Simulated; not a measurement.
# Si$_{8}$O$_{17}$ (charge −2): geometry relaxation (part 1 of 3)

Si$_{8}$O$_{17}$ (defect cell, 25 atoms in the cell, total charge −2), computed with DFT PBE, scalar-relativistic, plane waves, PAW, no spin polarisation.

The structure derives from a Materials Project entry. It belongs to a series of runs on one base structure; here: O interstitial, charge -2, atoms relaxed at the host's cell. Figures and captions count atoms from 1; the log counts them from 0 in places.

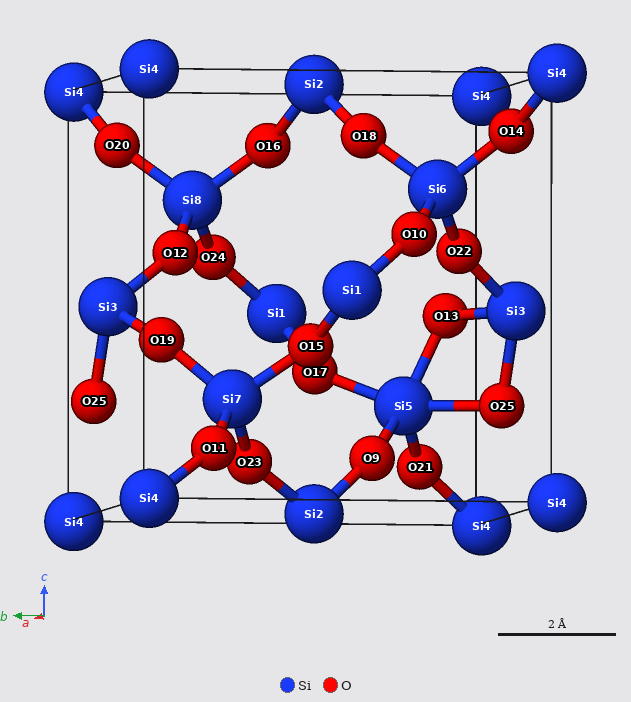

**Figure 1.** The structure as given in the input (ball-and-stick view of the cell of the calculation, seen at an oblique angle; atoms are numbered from 1 in the order of the input). An atom can appear more than once, as a periodic image. Near neighbours in the periodic cell (some may lie outside the picture): Si has 4 O at 1.61 to 1.66 Å; Si has 5 O at 1.66 to 1.81 Å; O has 2 Si at 1.61 to 1.81 Å.

### The input
```yaml
crystal:
  lattice:
    - [-5.0262973161, 5.0262973161, 0.0]
    - [-5.0262973161, -5.0262973161, 0.0]
    - [0.0, 0.0, 7.3717411703]
  atoms:
    - { symbol: Si, position: [0.0048905065, 0.4878207781, 0.488941842] }
    - { symbol: Si, position: [0.5078677366, 0.4880256979, -0.0046358902] }
    - { symbol: Si, position: [0.5165398392, 0.9916689422, 0.4732232459] }
    - { symbol: Si, position: [-0.0003395428, 0.9860778846, -0.0009323258] }
    - { symbol: Si, position: [0.7489722636, 0.2240897587, 0.2622399541] }
    - { symbol: Si, position: [0.2523711914, 0.2324841054, 0.7401511588] }
    - { symbol: Si, position: [0.2527153255, 0.735662055, 0.2466473789] }
    - { symbol: Si, position: [0.7542697174, 0.7407836447, 0.7365451521] }
    - { symbol: O, position: [0.5898652807, 0.3306530618, 0.1307475318] }
    - { symbol: O, position: [0.0783283759, 0.3221899073, 0.6250272843] }
    - { symbol: O, position: [0.0813660963, 0.8130997702, 0.1221356992] }
    - { symbol: O, position: [0.5856311059, 0.8139050908, 0.6046251362] }
    - { symbol: O, position: [0.7339321459, 0.1239698711, 0.4724044382] }
    - { symbol: O, position: [0.1697880235, 0.0674219523, 0.872270589] }
    - { symbol: O, position: [0.1840948743, 0.5566109759, 0.3679302826] }
    - { symbol: O, position: [0.6716966954, 0.5710954645, 0.8608991757] }
    - { symbol: O, position: [0.8447814785, 0.4238569087, 0.3454171437] }
    - { symbol: O, position: [0.3430319934, 0.3972502026, 0.8678486767] }
    - { symbol: O, position: [0.3166214383, 0.8974628503, 0.3861300853] }
    - { symbol: O, position: [0.8309239368, 0.9115045547, 0.8666064692] }
    - { symbol: O, position: [0.9249650817, 0.1522563495, 0.1306085591] }
    - { symbol: O, position: [0.4097789703, 0.1506526585, 0.6047245638] }
    - { symbol: O, position: [0.4210552232, 0.6628563218, 0.1104744934] }
    - { symbol: O, position: [0.9313921562, 0.6576872387, 0.6138827804] }
    - { symbol: O, position: [0.6128282218, 1.0090441056, 0.2577119598] }
  host:
    lattice:
      - [-2.513148658, 2.513148658, 3.6858705851]
      - [2.513148658, -2.513148658, 3.6858705851]
      - [2.513148658, 2.513148658, -3.6858705851]
    atoms:
      - { symbol: Si, position: [0.0, 0.0, 0.0] }
      - { symbol: Si, position: [0.75, 0.25, 0.5] }
      - { symbol: O, position: [0.375, 0.2174786153, 0.3424786153] }
      - { symbol: O, position: [0.9674786153, 0.625, 0.8424786153] }
      - { symbol: O, position: [0.7825213847, 0.125, 0.1575213847] }
      - { symbol: O, position: [0.875, 0.0325213847, 0.6575213847] }
total_charge: -2
basis:
  ecutwfc: 420
  xc_grid: 2
kpoints:
  mp_grid: { grid: [2, 2, 2], shift: [0.5, 0.5, 0.5] }
hamiltonian:
  xc: pbe
scf:
  occupations: { method: gaussian, width: 0.01 }
output:
  forces: true
  stress: false
  eigenvalues: true
  charged_corrections:
    defect_position: [0.75, 0.75, 0.25]
    epsilon: [[3.8795, 0.0, 0.0], [0.0, 3.8795, 0.0], [0.0, 0.0, 4.0911]]
  write_density: true
  write_potential: true
  elf: true
  volumetric_format: npy
relax:
  adjacent_minimum: "off"
  f_tol: 0.025
  max_steps: 45
```

Machine: 4 threads of Arm Neoverse V1, 24 GiB of memory available, shared host.

Command:
```bash
dft run input.yaml --threads 4 --pin off --max-ram 10240MiB --backend cpu --events-out ev --progress --plain --runs-dir out
```

### The program's output
```
Engine: dft, aarch64-unknown-linux-gnu
Pseudopotentials: kind: paw
Pseudopotential: Si, paw, valence charge 4, recommended cutoff 420 eV (normal), Si.paw
Pseudopotential: O, paw, valence charge 6, recommended cutoff 420 eV (normal), O.paw
Functional definition: PBE
  parameter kappa = 0.804
  parameter beta = 0.06672455060314922
  exchange = pbe_x(kappa = kappa, mu = beta*pi^2/3)
  correlation = pbe_c(beta = beta)
Crystal: 25 atoms, lattice volume = 372.474 Å³
Basis set: ecut = 420 eV, 7285 PW (Γ), exchange–correlation on 96×96×100 points (8 copies of the dense FFT grid, shifted against one another)
Bands: 93, of which v1, the nominal top of the filled ones, is band 68 counted from 1 (67 counted from 0)
Symmetry: 1 space group operations
Space group: P1 (ITA 1), of the structure as read, at distance tolerance 7.2e-5 Å
k-points: 4 of 8 (time reversal used)
Non-local potential: Si, projectors of the file, l = 0: 2, l = 1: 2, l = 2: 2
Non-local potential: O, projectors of the file, l = 0: 2, l = 1: 2, l = 2: 1
PAW form: soft (Blöchl's): semilocal exchange-correlation on the pseudo side does not see the compensation charge
PAW one-centre angular grid: Si, 110 points (default); XC on 64 Gauss nodes
PAW one-centre angular grid: O, 110 points (default); XC on 64 Gauss nodes
Initial density: superposition of atomic densities (neutral atoms scaled as one to the charged cell's electrons: chi_scale 0, normalization atom), corrected by the library's trained network
Initial wavefunctions: pseudopotential atomic-orbital guess
Functional: x = pbe(κ = 0.804, μ = 0.2195149727645171), c = pbe(β = 0.06672455060314922)
SCF iter   1: F=—  HF=-14750.267215 eV  |F-HF|=—  |Δ(HF+E_count)|=         —  Δρ=4.14e-2  dr2=6.02e0  ethr=1.77e-3  ⟨swp⟩=7.5  Hψ=1853  notcnv=0  defer=31
preconditioner: auto → Resta (q_TF=auto, 2.307 Å⁻¹)  ε∞=3.0  [insulator: Δε(μ)=4.476 eV  Ē_g=15.871 eV  σ=0.010 eV  W_gap=1.00  n_scr=80 (ndim 8)  ℏωp=22.4 eV  f_vac=0.253  D(μ)=0.00/eV (n_scr^D=0)  ε∞_Penn≈3.0]
SCF iter   2: F=—  HF=-14748.494464 eV  |F-HF|=—  |Δ(HF+E_count)|=    1.77e0  Δρ=1.66e-2  dr2=6.91e-1  ethr=1.77e-3  ⟨swp⟩=3.0  Hψ=684  notcnv=0  defer=84
SCF iter   3: F=—  HF=-14748.295985 eV  |F-HF|=—  |Δ(HF+E_count)|=   1.98e-1  Δρ=7.06e-3  dr2=2.34e-1  ethr=5.08e-4  ⟨swp⟩=2.0  Hψ=656  notcnv=0  defer=84
SCF iter   4: F=—  HF=-14748.205633 eV  |F-HF|=—  |Δ(HF+E_count)|=   9.04e-2  Δρ=2.89e-3  dr2=2.67e-2  ethr=1.72e-4  ⟨swp⟩=3.0  Hψ=664  notcnv=0  defer=84
SCF iter   5: F=—  HF=-14748.201817 eV  |F-HF|=—  |Δ(HF+E_count)|=   3.82e-3  Δρ=1.01e-3  dr2=3.21e-3  ethr=1.97e-5  ⟨swp⟩=2.0  Hψ=656  notcnv=0  defer=84
SCF iter   6: F=—  HF=-14748.202964 eV  |F-HF|=—  |Δ(HF+E_count)|=   1.15e-3  Δρ=2.40e-4  dr2=2.40e-4  ethr=2.36e-6  ⟨swp⟩=2.0  Hψ=516  notcnv=0  defer=84
SCF iter   7: F=—  HF=-14748.203174 eV  |F-HF|=—  |Δ(HF+E_count)|=   2.10e-4  Δρ=2.12e-4  dr2=1.35e-4  ethr=1.76e-7  ⟨swp⟩=2.0  Hψ=516  notcnv=0  defer=84
SCF iter   8: F=-14748.203173 eV  HF=-14748.203166 eV  |F-HF|=6.85e-6  |Δ(HF+E_count)|=   8.13e-6  Δρ=3.22e-5  dr2=4.42e-6  ethr=1.15e-8  ⟨swp⟩=22.5  Hψ=4083  notcnv=0
SCF 1 converged in 8 iterations: F = -14748.203173 eV  dr2 = 4.42e-6
  greatest PAW one-centre occupation: 0.866 electrons in one spin orbital (limit 2), on the O atom at site 24 (counted from 0), in its partial waves of l = 0
relax step   1: F+E_penalty+E_count = -14748.20317315 eV  Δ(F+E_penalty+E_count) = +0.000e0 eV  max|allowed force component| = 4.627e0 eV/Å  Δτ_max = 0.0000 Å  (8 SCF iters, dr2 threshold 1.56e-5 eV, accepted)
Initial density: handed on by an earlier stage of this run
Initial wavefunctions: those handed on with the density
iter 1 solved again at ethr=1.61e-4 eV; its pass at ethr=3.10e-3 eV (dr2=2.19e-1 eV) is discarded
SCF iter   1: F=—  HF=-14749.554831 eV  |F-HF|=—  |Δ(HF+E_count)|=         —  Δρ=9.75e-3  dr2=2.21e-1  ethr=1.61e-4  ⟨swp⟩=1.5  Hψ=1408  notcnv=0  defer=84
preconditioner: auto → Resta (q_TF=auto, 2.307 Å⁻¹)  ε∞=3.0  [insulator: Δε(μ)=3.372 eV  Ē_g=16.000 eV  σ=0.010 eV  W_gap=1.00  n_scr=80 (ndim 8)  ℏωp=22.4 eV  f_vac=0.230  D(μ)=0.00/eV (n_scr^D=0)  ε∞_Penn≈3.0]
SCF iter   2: F=—  HF=-14749.515423 eV  |F-HF|=—  |Δ(HF+E_count)|=   3.94e-2  Δρ=4.88e-3  dr2=4.68e-2  ethr=1.61e-4  ⟨swp⟩=2.8  Hψ=519  notcnv=0  defer=84
SCF iter   3: F=—  HF=-14749.510000 eV  |F-HF|=—  |Δ(HF+E_count)|=   5.42e-3  Δρ=2.10e-3  dr2=1.16e-2  ethr=3.44e-5  ⟨swp⟩=2.0  Hψ=656  notcnv=0  defer=84
SCF iter   4: F=—  HF=-14749.508340 eV  |F-HF|=—  |Δ(HF+E_count)|=   1.66e-3  Δρ=3.30e-4  dr2=4.92e-4  ethr=8.55e-6  ⟨swp⟩=3.0  Hψ=520  notcnv=0  defer=84
SCF iter   5: F=—  HF=-14749.508467 eV  |F-HF|=—  |Δ(HF+E_count)|=   1.27e-4  Δρ=2.77e-4  dr2=2.26e-4  ethr=3.62e-7  ⟨swp⟩=2.0  Hψ=546  notcnv=0  defer=84
SCF iter   6: F=-14749.508432 eV  HF=-14749.508429 eV  |F-HF|=2.87e-6  |Δ(HF+E_count)|=   3.82e-5  Δρ=6.06e-5  dr2=1.26e-5  ethr=7.35e-8  ⟨swp⟩=22.2  Hψ=4042  notcnv=0
SCF 2 converged in 6 iterations: F = -14749.508432 eV  dr2 = 1.26e-5
  greatest PAW one-centre occupation: 0.867 electrons in one spin orbital (limit 2), on the O atom at site 24 (counted from 0), in its partial waves of l = 0
relax step   2: F+E_penalty+E_count = -14749.50843163 eV  Δ(F+E_penalty+E_count) = -1.305e0 eV  max|allowed force component| = 2.353e0 eV/Å  Δτ_max = 0.1796 Å  (6 SCF iters, dr2 threshold 1.00e-4 eV, accepted)
iter 1 solved again at ethr=5.60e-4 eV; its pass at ethr=3.10e-3 eV (dr2=7.62e-1 eV) is discarded
SCF iter   1: F=—  HF=-14749.529589 eV  |F-HF|=—  |Δ(HF+E_count)|=         —  Δρ=1.51e-2  dr2=7.70e-1  ethr=5.60e-4  ⟨swp⟩=1.0  Hψ=1505  notcnv=0  defer=79
preconditioner: auto → Resta (q_TF=auto, 2.307 Å⁻¹)  ε∞=2.9  [insulator: Δε(μ)=4.824 eV  Ē_g=16.091 eV  σ=0.010 eV  W_gap=1.00  n_scr=80 (ndim 8)  ℏωp=22.4 eV  f_vac=0.234  D(μ)=0.00/eV (n_scr^D=0)  ε∞_Penn≈2.9]
SCF iter   2: F=—  HF=-14749.339543 eV  |F-HF|=—  |Δ(HF+E_count)|=   1.90e-1  Δρ=7.73e-3  dr2=2.09e-1  ethr=5.60e-4  ⟨swp⟩=3.0  Hψ=520  notcnv=0  defer=79
SCF iter   3: F=—  HF=-14749.285951 eV  |F-HF|=—  |Δ(HF+E_count)|=   5.36e-2  Δρ=3.30e-3  dr2=3.42e-2  ethr=1.54e-4  ⟨swp⟩=3.0  Hψ=619  notcnv=0  defer=84
SCF iter   4: F=—  HF=-14749.278411 eV  |F-HF|=—  |Δ(HF+E_count)|=   7.54e-3  Δρ=8.01e-4  dr2=2.85e-3  ethr=2.51e-5  ⟨swp⟩=3.0  Hψ=536  notcnv=0  defer=84
SCF iter   5: F=—  HF=-14749.278674 eV  |F-HF|=—  |Δ(HF+E_count)|=   2.63e-4  Δρ=3.38e-4  dr2=3.74e-4  ethr=2.09e-6  ⟨swp⟩=2.0  Hψ=512  notcnv=0  defer=84
SCF iter   6: F=—  HF=-14749.278691 eV  |F-HF|=—  |Δ(HF+E_count)|=   1.75e-5  Δρ=1.31e-4  dr2=5.96e-5  ethr=7.35e-8  ⟨swp⟩=22.5  Hψ=4221  notcnv=0
SCF iter   7: F=-14749.278711 eV  HF=-14749.278712 eV  |F-HF|=3.09e-7  |Δ(HF+E_count)|=   2.04e-5  Δρ=4.79e-5  dr2=7.85e-6  ethr=4.39e-8  ⟨swp⟩=15.0  Hψ=3727  notcnv=0
SCF 3 converged in 7 iterations: F = -14749.278711 eV  dr2 = 7.85e-6
  greatest PAW one-centre occupation: 0.869 electrons in one spin orbital (limit 2), on the O atom at site 16 (counted from 0), in its partial waves of l = 0
relax step   3: F+E_penalty+E_count = -14749.27871134 eV  Δ(F+E_penalty+E_count) = +2.297e-1 eV  max|allowed force component| = 2.399e0 eV/Å  Δτ_max = 0.2000 Å  (7 SCF iters, dr2 threshold 1.00e-4 eV, rejected (line search))
SCF iter   1: F=—  HF=-14749.939867 eV  |F-HF|=—  |Δ(HF+E_count)|=         —  Δρ=9.36e-3  dr2=2.63e-1  ethr=1.98e-3  ⟨swp⟩=4.2  Hψ=900  notcnv=0  defer=84
preconditioner: auto → Resta (q_TF=auto, 2.307 Å⁻¹)  ε∞=2.9  [insulator: Δε(μ)=5.073 eV  Ē_g=16.128 eV  σ=0.010 eV  W_gap=1.00  n_scr=80 (ndim 8)  ℏωp=22.4 eV  f_vac=0.236  D(μ)=0.00/eV (n_scr^D=0)  ε∞_Penn≈2.9]
SCF iter   2: F=—  HF=-14749.878118 eV  |F-HF|=—  |Δ(HF+E_count)|=   6.17e-2  Δρ=4.94e-3  dr2=7.47e-2  ethr=1.93e-4  ⟨swp⟩=2.8  Hψ=462  notcnv=0  defer=84
SCF iter   3: F=—  HF=-14749.862338 eV  |F-HF|=—  |Δ(HF+E_count)|=   1.58e-2  Δρ=2.34e-3  dr2=1.66e-2  ethr=5.49e-5  ⟨swp⟩=3.0  Hψ=531  notcnv=0  defer=84
SCF iter   4: F=—  HF=-14749.858295 eV  |F-HF|=—  |Δ(HF+E_count)|=   4.04e-3  Δρ=4.94e-4  dr2=1.04e-3  ethr=1.22e-5  ⟨swp⟩=3.0  Hψ=529  notcnv=0  defer=84
SCF iter   5: F=—  HF=-14749.858354 eV  |F-HF|=—  |Δ(HF+E_count)|=   5.96e-5  Δρ=2.52e-4  dr2=1.79e-4  ethr=7.66e-7  ⟨swp⟩=2.0  Hψ=652  notcnv=0  defer=84
SCF iter   6: F=—  HF=-14749.858329 eV  |F-HF|=—  |Δ(HF+E_count)|=   2.50e-5  Δρ=1.07e-4  dr2=3.34e-5  ethr=1.32e-7  ⟨swp⟩=2.0  Hψ=513  notcnv=0  defer=84
SCF iter   7: F=—  HF=-14749.858291 eV  |F-HF|=—  |Δ(HF+E_count)|=   3.86e-5  Δρ=3.00e-5  dr2=3.52e-6  ethr=2.46e-8  ⟨swp⟩=2.0  Hψ=500  notcnv=0  defer=84
SCF iter   8: F=—  HF=-14749.858294 eV  |F-HF|=—  |Δ(HF+E_count)|=   2.74e-6  Δρ=1.83e-5  dr2=1.07e-6  ethr=2.59e-9  ⟨swp⟩=2.0  Hψ=500  notcnv=0  defer=84
SCF iter   9: F=-14749.858294 eV  HF=-14749.858294 eV  |F-HF|=7.42e-8  |Δ(HF+E_count)|=   1.28e-7  Δρ=4.39e-6  dr2=6.81e-8  ethr=7.35e-11  ⟨swp⟩=18.8  Hψ=3410  notcnv=0
SCF 4 converged in 9 iterations: F = -14749.858294 eV  dr2 = 6.81e-8
  greatest PAW one-centre occupation: 0.868 electrons in one spin orbital (limit 2), on the O atom at site 24 (counted from 0), in its partial waves of l = 0
relax step   4: F+E_penalty+E_count = -14749.85829385 eV  Δ(F+E_penalty+E_count) = -3.499e-1 eV  max|allowed force component| = 1.529e-1 eV/Å  Δτ_max = 0.1000 Å  (9 SCF iters, accepted)
SCF iter   1: F=—  HF=-14749.895814 eV  |F-HF|=—  |Δ(HF+E_count)|=         —  Δρ=8.52e-3  dr2=1.39e-1  ethr=1.89e-3  ⟨swp⟩=4.0  Hψ=894  notcnv=0  defer=84
preconditioner: auto → Resta (q_TF=auto, 2.307 Å⁻¹)  ε∞=2.9  [insulator: Δε(μ)=4.791 eV  Ē_g=16.114 eV  σ=0.010 eV  W_gap=1.00  n_scr=80 (ndim 8)  ℏωp=22.4 eV  f_vac=0.235  D(μ)=0.00/eV (n_scr^D=0)  ε∞_Penn≈2.9]
SCF iter   2: F=—  HF=-14749.876105 eV  |F-HF|=—  |Δ(HF+E_count)|=   1.97e-2  Δρ=4.65e-3  dr2=4.31e-2  ethr=1.02e-4  ⟨swp⟩=2.0  Hψ=444  notcnv=0  defer=84
SCF iter   3: F=—  HF=-14749.872723 eV  |F-HF|=—  |Δ(HF+E_count)|=   3.38e-3  Δρ=1.62e-3  dr2=6.65e-3  ethr=3.17e-5  ⟨swp⟩=2.0  Hψ=532  notcnv=0  defer=84
SCF iter   4: F=—  HF=-14749.871047 eV  |F-HF|=—  |Δ(HF+E_count)|=   1.68e-3  Δρ=3.76e-4  dr2=2.64e-4  ethr=4.89e-6  ⟨swp⟩=2.0  Hψ=532  notcnv=0  defer=84
SCF iter   5: F=—  HF=-14749.871251 eV  |F-HF|=—  |Δ(HF+E_count)|=   2.05e-4  Δρ=1.79e-4  dr2=7.90e-5  ethr=1.94e-7  ⟨swp⟩=2.0  Hψ=546  notcnv=0  defer=84
SCF iter   6: F=—  HF=-14749.871229 eV  |F-HF|=—  |Δ(HF+E_count)|=   2.21e-5  Δρ=5.74e-5  dr2=8.67e-6  ethr=5.81e-8  ⟨swp⟩=2.0  Hψ=498  notcnv=0  defer=84
SCF iter   7: F=-14749.871230 eV  HF=-14749.871229 eV  |F-HF|=6.59e-7  |Δ(HF+E_count)|=   1.91e-7  Δρ=2.01e-5  dr2=1.35e-6  ethr=1.07e-9  ⟨swp⟩=21.2  Hψ=3594  notcnv=0
SCF 5 converged in 7 iterations: F = -14749.871230 eV  dr2 = 1.35e-6
relax step   5: F+E_penalty+E_count = -14749.87122993 eV  Δ(F+E_penalty+E_count) = -1.294e-2 eV  max|allowed force component| = 9.436e-2 eV/Å  Δτ_max = 0.1000 Å  (7 SCF iters, dr2 threshold 1.46e-6 eV, accepted)
```

Timing: the PBE relaxation behind this (25 atoms in its input) took 42 s of wall time on 4 threads of Arm Neoverse V1. The machine was shared with other jobs. The program was a development build.
